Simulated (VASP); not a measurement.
Run report: Eu, optical-spectrum calculation (part 1 of 5)

Eu (Im-3m, 2 atoms in the cell), computed with Kohn-Sham DFT of a periodic cell, r2SCAN, DFT+U, VASP PAW PBE potentials, recommended, 4f in core, spin-polarised (VASP 6.6.1).

The structure derives from an entry of the Crystallography Open Database.

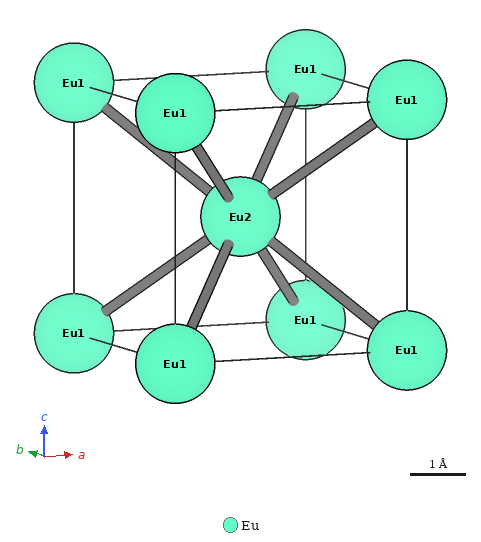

*The structure (ball-and-stick view of the cell of the calculation, seen slightly off an axis; atoms are numbered from 1 in the order of the input).*

Near neighbours in the crystal (not all of them lie inside the picture): Eu has 8 Eu at 3.99 Å.

**INCAR**
```
PREC = Accurate
ENCUT = 520
EDIFF = 1E-6
ISMEAR = -1
SIGMA = 0.1
LREAL = False
LASPH = True
NELM = 120
ALGO = Normal
ISIF = 2
LWAVE = False
LCHARG = False
ISPIN = 2
MAGMOM = 7 7
LORBIT = 11
LMAXMIX = 6
LDAU = True
LDAUTYPE = 2
LDAUL = 3
LDAUU = 5
LDAUJ = 0
LDAUPRINT = 1
METAGGA = R2SCAN
LMIXTAU = True
LOPTICS = True
NBANDS = 40
NEDOS = 1000
CSHIFT = 0.1
```

**KPOINTS**
```
Automatic mesh
0
Gamma
  6 6 6
```

**POSCAR**
```
Eu
 1.0000000000000000
     4.6059999999999999    0.0000000000000000    0.0000000000000000
     0.0000000000000000    4.6059999999999999    0.0000000000000000
     0.0000000000000000    0.0000000000000000    4.6059999999999999
 Eu 
   2
Cartesian
  0.0000000000000000  0.0000000000000000  0.0000000000000000
  2.3029999999999999  2.3029999999999999  2.3029999999999999
```

Machine: 1 thread of Intel Xeon (Granite Rapids), 176 GiB of memory available, shared host.

Run as:
```bash
ase convert -i cif -o vasp Eu.cif POSCAR
cat potpaw_PBE.64/Eu_2/POTCAR > POTCAR
mpirun -np 1 vasp_std > vasp.out
```

**OSZICAR**
```
N       E                     dE             d eps       ncg     rms          rms(c)
DAV:   1     0.421674914597E+02    0.42167E+02   -0.53103E+03  3232   0.371E+02
DAV:   2    -0.363984225418E+02   -0.78566E+02   -0.73333E+02  3200   0.138E+02
DAV:   3    -0.404951766790E+02   -0.40968E+01   -0.39667E+01  4760   0.258E+01
DAV:   4    -0.405698900961E+02   -0.74713E-01   -0.74414E-01  5256   0.333E+00
DAV:   5    -0.405702587151E+02   -0.36862E-03   -0.36856E-03  4928   0.261E-01    0.337E+01
DAV:   6    -0.527234772329E+02   -0.12153E+02   -0.11562E+00  5184   0.544E+00    0.153E+01
DAV:   7    -0.538735238632E+02   -0.11500E+01   -0.15527E+00  4592   0.365E+00    0.508E+00
DAV:   8    -0.541531150886E+02   -0.27959E+00   -0.37612E-01  4144   0.178E+00    0.322E+00
DAV:   9    -0.542263919809E+02   -0.73277E-01   -0.77221E-02  4720   0.845E-01    0.910E-01
DAV:  10    -0.542663321754E+02   -0.39940E-01   -0.23910E-02  4224   0.405E-01    0.731E-01
DAV:  11    -0.542835026674E+02   -0.17170E-01   -0.77853E-03  4224   0.289E-01    0.487E-01
DAV:  12    -0.542859116123E+02   -0.24089E-02   -0.13252E-02  4568   0.401E-01    0.235E-01
DAV:  13    -0.542878679110E+02   -0.19563E-02   -0.20815E-03  4512   0.130E-01    0.602E-02
DAV:  14    -0.542879369404E+02   -0.69029E-04   -0.15058E-04  4920   0.363E-02    0.334E-02
DAV:  15    -0.542879785300E+02   -0.41590E-04   -0.76424E-05  4232   0.307E-02    0.199E-02
DAV:  16    -0.542879848328E+02   -0.63029E-05   -0.19629E-05  4448   0.121E-02    0.192E-03
DAV:  17    -0.542879850926E+02   -0.25973E-06   -0.49977E-07  3904   0.231E-03
   1 F= -.54287985E+02 E0= -.54258087E+02  d E =-.597972E-01  mag=     0.0010
 imaginary and real dielectric function
```

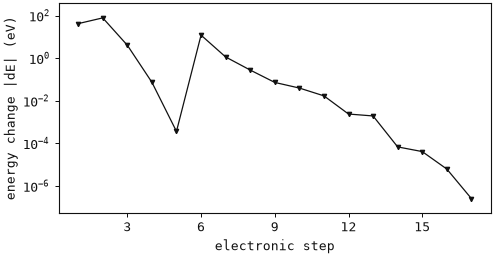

*Convergence of the self-consistent field: energy change |dE| against the electronic step.*

It takes 17 electronic steps. The density is held fixed in the first few steps, and dE rises again when its update begins.

**Parts of OUTCAR**
```
PREC = Accurate
   ENCUT = 520
   EDIFF = 1E-6
   ISMEAR = -1
   LREAL = False
   LASPH = True
   NELM = 120
   ISIF = 2
   ISPIN = 2
   LORBIT = 11
   METAGGA = R2SCAN

 ion  position               nearest neighbor table
   1  0.000  0.000  0.000-   2 3.99   2 3.99   2 3.99   2 3.99   2 3.99   2 3.99   2 3.99   2 3.99

   2  0.500  0.500  0.500-   1 3.99   1 3.99   1 3.99   1 3.99   1 3.99   1 3.99   1 3.99   1 3.99

  LATTYP: Found a simple cubic cell.
 ALAT       =     4.6060000000

  Lattice vectors:

 A1 = (   4.6060000000,   0.0000000000,   0.0000000000)
 A2 = (   0.0000000000,   4.6060000000,   0.0000000000)
 A3 = (   0.0000000000,   0.0000000000,   4.6060000000)

Analysis of symmetry for initial positions (statically):
=====================================================================
 Subroutine PRICEL returns following result:

  LATTYP: Found a body centered cubic cell.
 ALAT       =     4.6060000000

  Lattice vectors:

 A1 = (   2.3030000000,   2.3030000000,  -2.3030000000)
 A2 = (  -2.3030000000,   2.3030000000,   2.3030000000)
 A3 = (   2.3030000000,  -2.3030000000,   2.3030000000)

   2 primitive cells build up your supercell.

 Routine SETGRP: Setting up the symmetry group for a
 simple cubic supercell.

 Subroutine GETGRP returns: Found 48 space group operations
 (whereof 48 operations were pure point group operations)
 out of a pool of 48 trial point group operations.

The static configuration has the point symmetry O_h .

Analysis of symmetry for dynamics (positions and initial velocities):
=====================================================================
 Subroutine PRICEL returns following result:

  LATTYP: Found a body centered cubic cell.
 ALAT       =     4.6060000000

  Lattice vectors:

 A1 = (   2.3030000000,   2.3030000000,  -2.3030000000)
 A2 = (  -2.3030000000,   2.3030000000,   2.3030000000)
 A3 = (   2.3030000000,  -2.3030000000,   2.3030000000)

   2 primitive cells build up your supercell.

 Routine SETGRP: Setting up the symmetry group for a
 simple cubic supercell.

 Subroutine GETGRP returns: Found 48 space group operations
 (whereof 48 operations were pure point group operations)
 out of a pool of 48 trial point group operations.

The dynamic configuration has the point symmetry O_h .

Analysis of structural, dynamic, and magnetic symmetry:
=====================================================================
 Subroutine PRICEL returns following result:

  LATTYP: Found a body centered cubic cell.
 ALAT       =     4.6060000000

  Lattice vectors:

 A1 = (   2.3030000000,   2.3030000000,  -2.3030000000)
 A2 = (  -2.3030000000,   2.3030000000,   2.3030000000)
 A3 = (   2.3030000000,  -2.3030000000,   2.3030000000)

   2 primitive cells build up your supercell.

 Routine SETGRP: Setting up the symmetry group for a
 simple cubic supercell.

 Subroutine GETGRP returns: Found 48 space group operations
 (whereof 48 operations were pure point group operations)
 out of a pool of 48 trial point group operations.

The overall configuration has the point symmetry O_h .

 Subroutine INISYM returns: Found 48 space group operations
 (whereof 48 operations are pure point group operations),
 and found     2 'primitive' translations

----------------------------------------------------------------------------------------

                                     Primitive cell

  volume of cell :      48.8587

  direct lattice vectors                    reciprocal lattice vectors
     2.303000000  2.303000000 -2.303000000     0.217108120  0.217108120  0.000000000
    -2.303000000  2.303000000  2.303000000    -0.000000000  0.217108120  0.217108120
     2.303000000 -2.303000000  2.303000000     0.217108120  0.000000000  0.217108120

  length of vectors
     3.988913010  3.988913010  3.988913010     0.307037248  0.307037248  0.307037248

  position of ions in fractional coordinates (direct lattice)
     0.000000000  0.000000000  0.000000000

  ion indices of the primitive-cell ions
   primitive index   ion index
                 1           1

----------------------------------------------------------------------------------------

 KPOINTS: Automatic mesh

Automatic generation of k-mesh.
 Grid dimensions read from file:
 generate k-points for:    6    6    6

 Generating k-lattice:

  Cartesian coordinates                     Fractional coordinates (reciprocal lattice)
     0.036184687  0.000000000  0.000000000     0.166666667  0.000000000  0.000000000
     0.000000000  0.036184687  0.000000000     0.000000000  0.166666667  0.000000000
     0.000000000  0.000000000  0.036184687     0.000000000  0.000000000  0.166666667

  Length of vectors
     0.036184687  0.036184687  0.036184687

  Shift w.r.t. Gamma in fractional coordinates (k-lattice)
     0.000000000  0.000000000  0.000000000

 Subroutine IBZKPT returns following result:
 ===========================================

 Found     20 irreducible k-points:

 Following reciprocal coordinates:
            Coordinates               Weight
  0.000000  0.000000  0.000000      1.000000
  0.166667  0.000000  0.000000      6.000000
  0.333333  0.000000  0.000000      6.000000
  0.500000  0.000000  0.000000      3.000000
  0.166667  0.166667  0.000000     12.000000
  0.333333  0.166667  0.000000     24.000000
  0.500000  0.166667  0.000000     12.000000
  0.333333  0.333333  0.000000     12.000000
  0.500000  0.333333  0.000000     12.000000
  0.500000  0.500000  0.000000      3.000000
  0.166667  0.166667  0.166667      8.000000
  0.333333  0.166667  0.166667     24.000000
  0.500000  0.166667  0.166667     12.000000
  0.333333  0.333333  0.166667     24.000000
  0.500000  0.333333  0.166667     24.000000
  0.500000  0.500000  0.166667      6.000000
  0.333333  0.333333  0.333333      8.000000
  0.500000  0.333333  0.333333     12.000000
  0.500000  0.500000  0.333333      6.000000
  0.500000  0.500000  0.500000      1.000000
   k-points           NKPTS =     20   k-points in BZ     NKDIM =     20   number of bands    NBANDS=     40
   number of dos      NEDOS =   1000   number of ions     NIONS =      2
   total plane-waves  NPLWV =  46656
   dimension x,y,z NGX =    36 NGY =   36 NGZ =   36
   dimension x,y,z NGXF=    72 NGYF=   72 NGZF=   72
   ions per type =               2
   NGX,Y,Z   is equivalent  to a cutoff of  12.99, 12.99, 12.99 a.u.
   NGXF,Y,Z  is equivalent  to a cutoff of  25.99, 25.99, 25.99 a.u.
 SYSTEM =  unknown system
   PREC   = accura    normal or accurate (medium, high low for compatibility)
   ISTART =      0    job   : 0-new  1-cont  2-samecut
   ICHARG =      2    charge: 1-file 2-atom 10-const
   ISPIN  =      2    spin polarized calculation?
   LNONCOLLINEAR =      F non collinear calculations
   LSORBIT =      F    spin-orbit coupling
   LASPH  =      T    aspherical Exc in radial PAW
   ENCUT  =  520.0 eV  38.22 Ry    6.18 a.u.   8.56  8.56  8.56*2*pi/ulx,y,z
   NELM   =    120;   NELMIN=  2; NELMDL= -5     # of ELM steps
   EDIFF  = 0.1E-05   stopping-criterion for ELM
   LREAL  =      F    real-space projection
   EDIFFG = 0.1E-04   stopping-criterion for IOM
   NSW    =      0    number of steps for IOM
   IBRION =     -1    ionic relax: 0-MD 1-quasi-New 2-CG
   NFREE  =      0    steps in history (QN), initial steepest desc. (CG)
   ISIF   =      2    stress and relaxation
   ISYM   =      2    0-nonsym 1-usesym 2-fastsym
   POTIM  = 0.5000    time-step for ionic-motion
   TEBEG  =    0.0;   TEEND  =   0.0 temperature during run
   PSTRESS=    0.0 pullay stress
   NELECT =      16.0000    total number of electrons
   NUPDOWN=      -1.0000    fix difference up-down
   EMIN   =  10.00;   EMAX   =-10.00  energy-range for DOS
   EFERMI =   0.00;   METHOD = LEGACY
   ISMEAR =    -1;   SIGMA  =   0.10  broadening in eV -4-tet -1-fermi 0-gaus
   EFERMI_NEDOS =   21; number of points for ismear=-14 and -15
   IALGO  =     38    algorithm
   IMIX   =      4    mixing-type and parameters
     AMIX     =   0.40;   BMIX     =  1.00
     AMIX_MAG =   1.60;   BMIX_MAG =  1.00
  volume/ion in A,a.u.               =      48.86       329.71
  Fermi-wavevector in a.u.,A,eV,Ry     =   0.895621  1.692478 10.913734  0.802137
  Thomas-Fermi vector in A             =   2.017976
   LORBIT       =     11    0 simple, 1 ext, 2 COOP (PROOUT), +10 PAW based schemes
 LDA+U is selected, type is set to LDAUTYPE =  2
   angular momentum for each species LDAUL =     3
   U (eV)           for each species LDAUU =   5.0
   J (eV)           for each species LDAUJ =   0.0
   METAGGA = R2SCAN    functional components
   LHFCALC =     F    Hartree Fock is set to
   AEXX    =    0.0000 exact exchange contribution
   IVDW    =     0    specifies the selected vdW correction
   LEPSILON=     F    determine dielectric tensor
   LRPA    =     F    only Hartree local field effects (RPA)
 spin polarized calculation
  energy-cutoff  :      520.00
  volume of cell :       97.72
 maximum number of plane-waves:      2666
 NGX is ok and might be reduce to    36
   NGX = 17   NGY = 17   NGZ = 17

 number of electron      16.0000000 magnetization      14.0000000

 number of electron      16.0000001 magnetization       3.0407638

 Free energy of the ion-electron system (eV)
  ---------------------------------------------------
  ext. energy  EPLUGINS =         0.00000000
  ---------------------------------------------------
  free energy    TOTEN  =       -40.57025872 eV

  energy without entropy =      -40.45721639  energy(sigma->0) =      -40.51373755

atom =   1  type =  1  l = 3

 onsite density matrix

spin component  1

  0.0000  0.0000  0.0000  0.0000  0.0000  0.0000  0.0000
  0.0000  0.0000  0.0000  0.0000  0.0000  0.0000  0.0000
  0.0000  0.0000  0.0000  0.0000  0.0000  0.0000  0.0000
  0.0000  0.0000  0.0000  0.0000  0.0000  0.0000  0.0000
  0.0000  0.0000  0.0000  0.0000  0.0000  0.0000  0.0000
  0.0000  0.0000  0.0000  0.0000  0.0000  0.0000  0.0000
  0.0000  0.0000  0.0000  0.0000  0.0000  0.0000  0.0000

spin component  2

  0.0000  0.0000  0.0000  0.0000  0.0000  0.0000  0.0000
  0.0000  0.0000  0.0000  0.0000  0.0000  0.0000  0.0000
  0.0000  0.0000  0.0000  0.0000  0.0000  0.0000  0.0000
  0.0000  0.0000  0.0000  0.0000  0.0000  0.0000  0.0000
  0.0000  0.0000  0.0000  0.0000  0.0000  0.0000  0.0000
  0.0000  0.0000  0.0000  0.0000  0.0000  0.0000  0.0000
  0.0000  0.0000  0.0000  0.0000  0.0000  0.0000  0.0000

 occupancies and eigenvectors
```

Cost: the VASP run behind this (2 atoms in its input) took 3.6 min of wall time on one MPI rank of Intel Xeon 6975P-C (Granite Rapids). The machine was shared with other jobs, which can slow a run.
